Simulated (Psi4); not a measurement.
# wB97X-V/aug-cc-pVDZ run of C2H3Br (vinyl bromide)

What is the vertical electron affinity of C2H3Br (vinyl bromide) at wB97X-V/aug-cc-pVDZ? 

Program for the calculation: Psi4 1.11.

1 further run of the same task is left out (set aside as unsound or not needed).

**Measured values to compare with.**

From NIST CCCBDB, for the gas: dipole moment 1.42 D.

The runs below are set against these values where they give the same quantity.

### Step 1. The molecule

C2H3Br has 6 atoms, charge 0, and is taken as a singlet. SMILES: `C=CBr`. The coordinates come from a PBE0-D4/def2-TZVP relaxation.

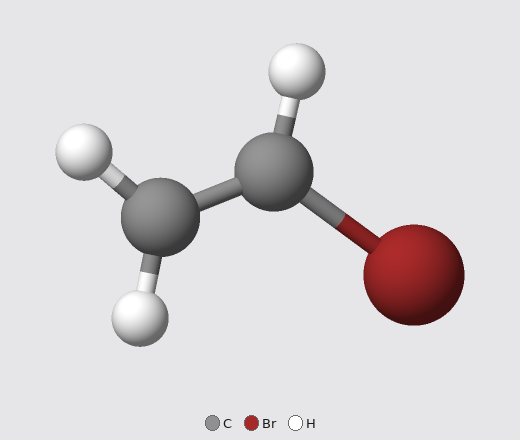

The structure, seen from a chosen angle (carbon grey, bromine red, hydrogen white).

### Step 2. The energy at wB97X-V/aug-cc-pVDZ

run_ase.py reads:

```python
import numpy as np
from ase.calculators.psi4 import Psi4
from ase import Atoms

a = Atoms(['C', 'C', 'Br', 'H', 'H', 'H'], positions=[
    [-0.550460, 0.207600, -0.473000],
    [0.418150, 0.025740, 0.403150],
    [1.201850, -1.649360, 0.746820],
    [-0.963860, -0.603240, -1.059290],
    [-0.955390, 1.202650, -0.619610],
    [0.849720, 0.816610, 1.001930],
])
calc = Psi4(atoms=a, method='wb97x-v', basis='aug-cc-pVDZ', memory='1600MB', num_threads=1, charge=0, multiplicity=1, label='psi4-calc', reference='rks')
calc.psi4.set_options({'puream': True, 'e_convergence': 1e-09, 'd_convergence': 1e-08, 'scf_type': 'pk', 'dft_radial_points': 99, 'dft_spherical_points': 590})
a.calc = calc

print(f'energy: {a.get_potential_energy():.6f} eV')
```

On the command line:

```bash
$ python run_ase.py
```

psi4-calc.dat:

```text
[...]
  Running in c1 symmetry.
[...]
  Nuclear repulsion =  145.186770947368899
[...]
  Multiplicity = 1
[...]
  Nalpha       = 25
  Nbeta        = 25
[...]
    Number of basis functions: 109
[...]
   @RKS iter   1: -2651.67797580908382   -1.72171e+00   6.36304e-03 ADIIS/DIIS
[...]
   @RKS iter  11: -2651.86429856560881   -2.50111e-11   8.18306e-09 DIIS
[...]
    Orbital Energies [Eh]
    ---------------------
    Doubly Occupied:
       1A   -482.684855     2A    -62.563198     3A    -56.369992
       4A    -56.366568     5A    -56.366418     6A    -10.347509
       7A    -10.301793     8A     -8.819280     9A     -6.649944
      10A     -6.637202    11A     -6.636773    12A     -2.767609
      13A     -2.764035    14A     -2.763734    15A     -2.753751
      16A     -2.753747    17A     -0.972136    18A     -0.873882
      19A     -0.705611    20A     -0.599163    21A     -0.554805
      22A     -0.472279    23A     -0.457015    24A     -0.394478
      25A     -0.358102
[...]
  @RKS Final Energy: -2651.86429856560881
   => Energetics <=
    Nuclear Repulsion Energy =            145.1867709473688990
    One-Electron Energy =               -3974.2238195227050710
    Two-Electron Energy =                1256.5680401155771051
    DFT Exchange-Correlation Energy =     -79.6007798264216717
    Empirical Dispersion Energy =           0.0000000000000000
    VV10 Nonlocal Energy =                  0.2054897205719953
    Total Energy =                      -2651.8642985656083511
[...]
 Multipole Moments:
 ------------------------------------------------------------------------------------
     Multipole            Electronic (a.u.)      Nuclear  (a.u.)        Total (a.u.)
 ------------------------------------------------------------------------------------
 L = 1.  Multiply by 2.5417464519 to convert [e a0] to [Debye]
 Dipole X            :          5.9584298           -6.2451275           -0.2866977
 Dipole Y            :         -8.0364442            8.5521462            0.5157020
 Dipole Z            :          3.7361394           -3.8850681           -0.1489287
 Magnitude           :                                                    0.6085424
[...]
```

On the terminal:

```text
energy: -72160.903113 eV
```

Wall time 69 s (1 thread of Intel Xeon 6975P-C (Granite Rapids), shared host); peak memory 0.93 GiB.

### Step 3. The doublet anion at the same level

input.dat reads:

```
memory 1600 mb

molecule m {
  -1 2
  C     -1.04021864     0.39230714    -0.89384046
  C      0.79018898     0.04864155     0.76184309
  Br     2.27116734    -3.11683868     1.41128526
  H     -1.82143142    -1.13995839    -2.00176799
  H     -1.80542544     2.27267912    -1.17089320
  H      1.60573808     1.54316925     1.89337330
  units bohr
  symmetry c1
  no_reorient
  no_com
}

set {
  reference uks
  puream true
  e_convergence 1e-09
  d_convergence 1e-08
  scf_type pk
  dft_radial_points 99
  dft_spherical_points 590
  maxiter 100
}

energy("wb97x-v/aug-cc-pVDZ")
print_variables()
```

On the command line:

```bash
$ psi4 -i input.dat -o output.dat -n 1
```

output.dat:

```text
[...]
  Running in c1 symmetry.
[...]
  Nuclear repulsion =  145.186771132796622
[...]
  Multiplicity = 2
[...]
  Nalpha       = 26
  Nbeta        = 25
[...]
    Number of basis functions: 109
[...]
   @UKS iter   1: -2651.41693804296892   -1.46067e+00   8.15371e-03 DIIS/ADIIS
[...]
   @UKS iter  20: -2651.81055141559364    3.45608e-11   3.90536e-09 DIIS
[...]
   @S^2 Observed:                7.530304616E-01
[...]
    Orbital Energies [Eh]
    ---------------------
    Alpha Occupied:
       1A   -482.497084     2A    -62.375054     3A    -56.181335
       4A    -56.178690     5A    -56.178664     6A    -10.097022
       7A    -10.059908     8A     -8.630765     9A     -6.459579
      10A     -6.449585    11A     -6.449328    12A     -2.577652
      13A     -2.574751    14A     -2.574566    15A     -2.566696
      16A     -2.566693    17A     -0.763865    18A     -0.659068
      19A     -0.489742    20A     -0.378753    21A     -0.332563
      22A     -0.263085    23A     -0.260993    24A     -0.208906
      25A     -0.163683    26A      0.048016
    Alpha Virtual:
[...]
  @UKS Final Energy: -2651.81055141559364
   => Energetics <=
    Nuclear Repulsion Energy =            145.1867711327966219
    One-Electron Energy =               -3984.2120457844348493
    Two-Electron Energy =                1266.6964180324760036
    DFT Exchange-Correlation Energy =     -79.6892106356538221
    Empirical Dispersion Energy =           0.0000000000000000
    VV10 Nonlocal Energy =                  0.2075158392221484
    Total Energy =                      -2651.8105514155940909
[...]
 Multipole Moments:
 ------------------------------------------------------------------------------------
     Multipole            Electronic (a.u.)      Nuclear  (a.u.)        Total (a.u.)
 ------------------------------------------------------------------------------------
 L = 1.  Multiply by 2.5417464519 to convert [e a0] to [Debye]
 Dipole X            :        -76.1309448           75.9695602           -0.1613847
 Dipole Y            :        104.7804881         -103.7677717            1.0127165
 Dipole Z            :        -47.2348840           47.3237120            0.0888279
 Magnitude           :                                                    1.0293348
[...]
```

Wall time 2.1 min (1 thread of Intel Xeon 6975P-C (Granite Rapids), shared host); peak memory 0.89 GiB.

### Step 4. Results

Level: wB97X-V/aug-cc-pVDZ.

```
                                         quantity           value
                     singlet C2H3Br: total energy  -2651.86430 Eh
                    singlet C2H3Br: dipole moment          1.55 D
                      singlet C2H3Br: HOMO energy        -9.74 eV
                      singlet C2H3Br: LUMO energy         0.99 eV
                    singlet C2H3Br: HOMO–LUMO gap        10.74 eV
                      doublet anion: total energy  -2651.81055 Eh
doublet anion: HOMO energy (highest over α and β)         1.31 eV
 doublet anion: LUMO energy (lowest over α and β)         4.16 eV
                              doublet anion: ⟨S²⟩           0.753
vertical electron affinity (to the doublet anion)       -1.463 eV
```

What this shows: The anion lies 1.46 eV (141 kJ/mol) above the neutral: the electron isn't bound at this level, and such a value depends on the basis. At wB97X-V/aug-cc-pVDZ: Experiment gives 1.42 D for the dipole moment (NIST CCCBDB), so the computed value is 0.13 D (9 %) too high. The HOMO (doublet anion) lies at positive energy, 1.31 eV; only total energies tell whether the electron is bound.
